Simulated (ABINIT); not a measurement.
# KF (Pm-3m): G0W0 in ABINIT against the k mesh, part 2 of 2

Wanted: the cheapest k mesh that holds the gap of KF (Pm-3m).

ABINIT 10.8.3; LDA and many-body steps on it, plane waves. Known limits of the many-body steps: not at the basis limit; coarse k mesh.

So far. Step 4 (Empty states on the mesh, 6×6×6 mesh, 31 bands): On this mesh the gap is 5.937 eV. Step 5 (Screening, 2×2×2 mesh, 27 bands, screening to 106.1 eV): Local fields lower ε∞ by 8 %. On a Γ-centred mesh this coarse the value itself is usually too large, while a short band sum pulls it down.

## Step 8: 4×4×4

The self-energy is evaluated for the states that the input lists, and the levels follow from it, in one-shot runs by the linearised quasiparticle equation.

This step: G0W0 on LDA, plane waves, norm-conserving pseudopotentials.

The input, run.abi:

```
acell 3*1.0 Angstrom
rprim 
  3.258955000000 0.000000000000 0.000000000000
  0.000000000000 3.258955000000 0.000000000000
  0.000000000000 0.000000000000 3.258955000000
ntypat 2
znucl 19 9
natom 2
typat 1 2
xred 
  0.000000000000 0.000000000000 0.000000000000
  0.500000000000 0.500000000000 0.500000000000
pp_dirpath "pseudos"
pseudos "K.upf, F.upf"
ecut 36
ngkpt 4 4 4
nshiftk 1
shiftk 0 0 0
kptopt 1
chksymbreak 0
istwfk *1
occopt 1
irdwfk 1
optdriver 4
nband 27
gwcalctyp 0
ecutsigx 36
symsigma 1
nkptgw 2
kptgw 
  0.5000000000 0.5000000000 0.0000000000
  0.0000000000 0.0000000000 0.0000000000
bdgw 
  6 10
  6 11
ecuteps 3.9
irdscr 1
ppmodel 1
indata_prefix "in"
outdata_prefix "out"
tmpdata_prefix "tmp"
```

The run is started by

```console
$ OMP_NUM_THREADS=1 mpirun -n 4 abinit run.abi > log
```

Numbers of over 12 decimals in the logs are rounded to 6 here.

The log of the run:

```text
.Version 10.8.3 of ABINIT. v10.8.2 released Aug 2026.

 Symmetries : space group Pm -3 m (#221); Bravais cP (primitive cubic)
[... echo of the input left out ...]
== DATASET  1 ==================================================================
-   mpi_nproc: 4, omp_nthreads: 1 (-1 if OMP is not activated)

--- !DatasetInfo
iteration_state: {dtset: 1, }
dimensions: {natom: 2, nkpt: 10, mband: 27, nsppol: 1, nspinor: 1, nspden: 1, mpw: 2469, }
cutoff_energies: {ecut:  36.0, pawecutdg:  -1.0, }
electrons: {nelect:   1.60000000E+01, charge:   0.00000000E+00, occopt:   1.00000000E+00, tsmear:   1.00000000E-02, }

 SIGMA: Calculation of the GW corrections

 Based on a program developped by R.W. Godby, V. Olevano, G. Onida, and L. Reining.
 Incorporated in ABINIT by V. Olevano, G.-M. Rignanese, and M. Torrent.
.Using double precision arithmetic ; gwpc =  8

[... cell and pseudopotentials left out ...]
--------------------------------------------------------------------------------

 ==== K-mesh for the wavefunctions ====
 Number of points in the irreducible wedge :    10
[... list of points left out ...]
 Together with 48 symmetry operations and time-reversal symmetry
 yields    64 points in the full Brillouin Zone.

 ==== Q-mesh for screening function ====
 Number of points in the irreducible wedge :    10
[... list of points left out ...]
 Together with 48 symmetry operations and time-reversal symmetry
 yields    64 points in the full Brillouin Zone.

 vcoul_init : cutoff-mode = AUXILIARY_FUNCTION
 q-points for optical limit:   1
     1)      0.000010    0.000020    0.000030
 setmesh: FFT mesh size selected  =    36x   36x   36
          total number of points  =        46656

 Number of electrons calculated from density =   16.0000; Expected =   16.0000
[...]
number of omega for Sigma on real axis              0
 max omega for Sigma on real axis  [eV]           0.00
 zcut for avoiding poles [eV]                     0.10

 EPSILON^-1 parameters (SCR file):
 dimension of the eps^-1 matrix on file             81
 dimension of the eps^-1 matrix used                81
 number of plane-waves for wavefunctions          2469
 number of bands                                    27
 number of q-points in IBZ                          10
 number of frequencies                               2
 number of real frequencies                          1
 number of imag frequencies                          1

 matrix elements of self-energy operator (all in [eV])

 Perturbative Calculation

--- !SelfEnergy_ee
iteration_state: {dtset: 1, }
kpoint     : [   0.500,    0.500,    0.000, ]
spin       : 1
KS_gap     :    8.292
QP_gap     :   13.299
Delta_QP_KS:    5.007
data: !SigmaeeData |
     Band     E0 <VxcDFT>   SigX SigC(E0)      Z dSigC/dE  Sig(E)    E-E0       E
        6   0.146 -20.671 -28.402   5.035   0.807  -0.239 -22.847  -2.177  -2.031
        7   0.146 -20.671 -28.402   5.035   0.807  -0.239 -22.847  -2.177  -2.031
        8   0.768 -21.873 -29.688   5.269   0.805  -0.242 -23.924  -2.051  -1.283
[...]
--- !SelfEnergy_ee
iteration_state: {dtset: 1, }
kpoint     : [   0.000,    0.000,    0.000, ]
spin       : 1
KS_gap     :    5.987
QP_gap     :   10.151
Delta_QP_KS:    4.164
data: !SigmaeeData |
     Band     E0 <VxcDFT>   SigX SigC(E0)      Z dSigC/dE  Sig(E)    E-E0       E
[...]
10   8.882 -10.760  -4.750  -2.547   0.891  -0.122  -7.674   3.085  11.968
       11   8.882 -10.760  -4.750  -2.547   0.891  -0.122  -7.674   3.085  11.968

== END DATASET(S) ==============================================================
================================================================================

 -outvars: echo values of variables after computation  --------
           etotal      0.0000000000E+00
            nband          27
             nkpt          10
          spgroup         221
 [... the other variables as echoed above ...]

 Calculation completed.
```

The job ended after 2.5 s (4 MPI ranks of Arm Neoverse V2, shared host; peak memory 0.13 GiB; 9.7 s of CPU time).

This step gave:

```
G0W0 gap on the points computed              : 10.09 eV
starting gap on the mesh                     : 5.937 eV
k of the valence top                         : 0.5, 0.5, 0
k of the conduction bottom                   : 0, 0, 0
Z at the valence top                         : 0.805
Z at the conduction bottom                   : 0.891
least direct G0W0 gap on the computed points : 10.15 eV
```

The gap on the mesh goes from 5.94 eV to 10.09 eV, a correction of +4.16 eV.

## Step 9: Screening, 6×6×6 mesh, 27 bands, screening to 106.1 eV

This step: RPA screening on LDA, plane waves, norm-conserving pseudopotentials.

run.abi: that of step 8 with these lines changed.

```diff
@@ -15,3 +15,3 @@
 ecut 36
-ngkpt 4 4 4
+ngkpt 6 6 6
 nshiftk 1
@@ -23,17 +23,8 @@
 irdwfk 1
-optdriver 4
+optdriver 3
 nband 27
-gwcalctyp 0
-ecutsigx 36
-symsigma 1
-nkptgw 2
-kptgw 
-  0.5000000000 0.5000000000 0.0000000000
-  0.0000000000 0.0000000000 0.0000000000
-bdgw 
-  6 10
-  6 11
 ecuteps 3.9
-irdscr 1
-ppmodel 1
+inclvkb 2
+awtr 1
+symchi 1
 indata_prefix "in"
```

The log of the run:

```text
.Version 10.8.3 of ABINIT. v10.8.2 released Aug 2026.

 Symmetries : space group Pm -3 m (#221); Bravais cP (primitive cubic)
[... echo of the input left out ...]
== DATASET  1 ==================================================================
-   mpi_nproc: 4, omp_nthreads: 1 (-1 if OMP is not activated)

--- !DatasetInfo
iteration_state: {dtset: 1, }
dimensions: {natom: 2, nkpt: 20, mband: 27, nsppol: 1, nspinor: 1, nspden: 1, mpw: 2469, }
cutoff_energies: {ecut:  36.0, pawecutdg:  -1.0, }
[...]
--------------------------------------------------------------------------------
[... chi0 elements left out ...]
 For q-point:  0.000010 0.000020 0.000030
  dielectric constant =   2.0815
  dielectric constant without local fields =   2.2733

  Average fulfillment of the sum rule on Im[epsilon] for q-point    1 :     31.12  [%]
[... wings left out ...]
  q-point number  2        q = ( 0.166667, 0.000000, 0.000000) [r.l.u.]
--------------------------------------------------------------------------------
[... chi0 elements left out ...]
  Average fulfillment of the sum rule on Im[epsilon] for q-point    2 :     55.40  [%]

 [... 18 further q-points ...]
```

Elapsed: 16 s, on 4 MPI ranks; peak memory 0.59 GiB.

This step gave:

```
ε∞ with local fields, on this mesh, along the program's q direction : 2.082
the same without local fields                                       : 2.273
plasma frequency                                                    : 25.25 eV
plane waves in the screening matrix                                 : 81
```

## Step 10: 6×6×6

This step: G0W0 on LDA, plane waves, norm-conserving pseudopotentials.

run.abi: that of step 9 with these lines changed.

```diff
@@ -23,8 +23,17 @@
 irdwfk 1
-optdriver 3
+optdriver 4
 nband 27
+gwcalctyp 0
+ecutsigx 36
+symsigma 1
+nkptgw 2
+kptgw 
+  0.5000000000 0.5000000000 0.0000000000
+  0.0000000000 0.0000000000 0.0000000000
+bdgw 
+  6 10
+  6 11
 ecuteps 3.9
-inclvkb 2
-awtr 1
-symchi 1
+irdscr 1
+ppmodel 1
 indata_prefix "in"
```

The log of the run:

```text
.Version 10.8.3 of ABINIT. v10.8.2 released Aug 2026.

 Symmetries : space group Pm -3 m (#221); Bravais cP (primitive cubic)
[... echo of the input left out ...]
== DATASET  1 ==================================================================
-   mpi_nproc: 4, omp_nthreads: 1 (-1 if OMP is not activated)

--- !DatasetInfo
iteration_state: {dtset: 1, }
dimensions: {natom: 2, nkpt: 20, mband: 27, nsppol: 1, nspinor: 1, nspden: 1, mpw: 2469, }
cutoff_energies: {ecut:  36.0, pawecutdg:  -1.0, }
[...]
Band     E0 <VxcDFT>   SigX SigC(E0)      Z dSigC/dE  Sig(E)    E-E0       E
[...]
10   8.882 -10.760  -4.763  -2.545   0.891  -0.122  -7.683   3.077  11.959
       11   8.882 -10.760  -4.763  -2.545   0.891  -0.122  -7.683   3.077  11.959

== END DATASET(S) ==============================================================
================================================================================

 -outvars: echo values of variables after computation  --------
           etotal      0.0000000000E+00
            nband          27
             nkpt          20
          spgroup         221
 [... the other variables as echoed above ...]

 Calculation completed.
```

Elapsed: 3.2 s, on 4 MPI ranks; peak memory 0.56 GiB.

Numbers from this step:

```
G0W0 gap on the points computed              : 10.09 eV
starting gap on the mesh                     : 5.937 eV
k of the valence top                         : 0.5, 0.5, 0
k of the conduction bottom                   : 0, 0, 0
least direct G0W0 gap on the computed points : 10.15 eV
```

Against the run before, the gap moves by −0.001 eV.

## Step 11: Side by side

Times are wall times on 4 MPI ranks of Arm Neoverse V2, shared host, good to a factor of about two. A run's time includes the screening step that it read.

```csv
run,mesh,bands,screening cutoff (eV),DFT gap (eV),gap on the mesh (eV),direct (eV),ε∞ used,time
2×2×2,2×2×2,27,106.1,5.937,9.862,9.911,2.28,4.2 s
4×4×4,4×4×4,27,106.1,5.937,10.092,10.151,2.08,6.5 s
6×6×6,6×6×6,27,106.1,5.937,10.091,10.150,2.08,19 s
```

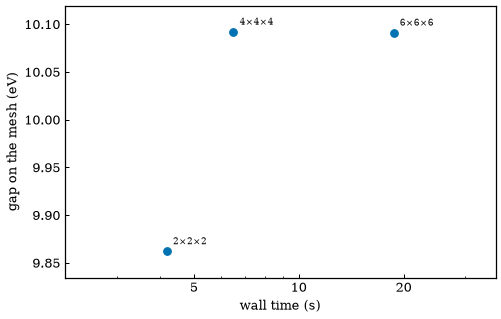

Result against wall time.

## Step 12: Outcome

| Item | Value |
| --- | --- |
| 2×2×2 | 9.862 eV |
| 4×4×4 | 10.092 eV |
| 6×6×6 | 10.091 eV |
| known limits | not at the basis limit; coarse k mesh |

**Reading.** The setting moved: k mesh. From 2×2×2 to 6×6×6 the gap moves by +0.23 eV, for 4.5 times the time. It holds to 0.03 eV from 4×4×4 on. Bands and screening cutoff are coupled, so a series along one setting does not show full convergence. Bands and cutoff are finite, so the gap is not at the basis limit. The miss can reach some tenths of an eV and take either sign; the mesh is an error of its own. In the G0W0 runs levels were corrected at 2 k points alone, so a gap called «on the mesh» is the least over those, and an edge elsewhere would be missed. The 2×2×2 mesh is coarse for this cell, which bears on the long-range parts of exchange and screening.

[Paths, hosts, dates, memory and timing lines, banners, echoed tables and standing remarks are left out of the program output.]

[Logs are printed without paths, hosts, clocks, repeated set-up lines and the standing remarks that a program may print on its own settings, such as how far it seeks lower states.]

[Runs of the session that timed out or met a known fault of the program may be left out.]

[Hosts, paths, dates, database ids (printed as entryN), source tags and the programs' standing remarks are cut or masked in the printed files.]

[G0W0 gaps are taken among the corrected bands and points alone; a level outside them can change the order at an edge.]

[Where the unnamed code stands beside ABINIT at settings called matched, ABINIT's density can come from a denser mesh and the files from another edition; pairs whose starting gaps differed by over 0.03 eV were left out, so agreement reads better than it is.]
